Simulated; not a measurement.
# Atoms in LiP₇

LiP₇ (space group I4₁/acd, No. 142), with a = 13.297 Å and c = 14.550 Å. Cell and atoms were relaxed with PBEsol.

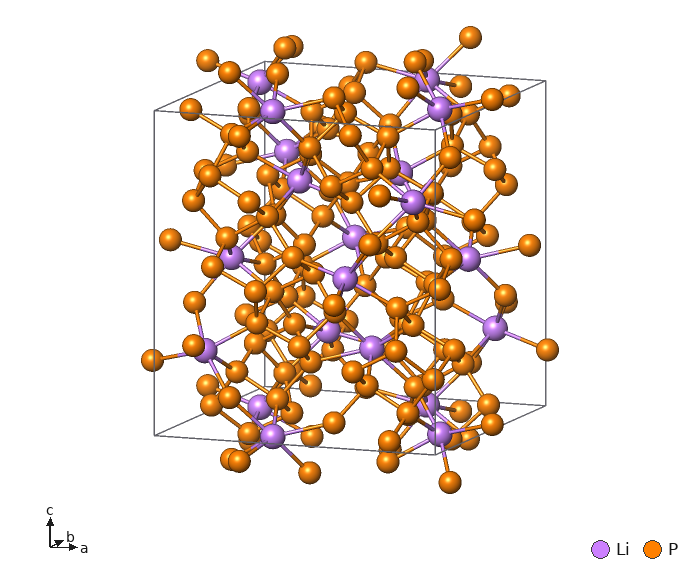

Thin lines mark the conventional cell. Atoms beyond the cell are drawn where they complete the neighbours of those inside.

Around each Li lie six P, four at 2.63–2.67 Å and two at 2.83 Å. Taken together, the bonds run through the whole crystal in three dimensions.

The conventional cell holds 16 formula units in 2572.5 Å³, which makes a density of 2.31 g/cm³. Whether LiP₇ takes this structure at room conditions isn't tested here.

Run time: 4.1 min on 4 threads of Arm Neoverse V2, shared host (cell relaxation, PBEsol, LiP7, 64 atoms, k-mesh 3×3×3, cutoff 420 eV).
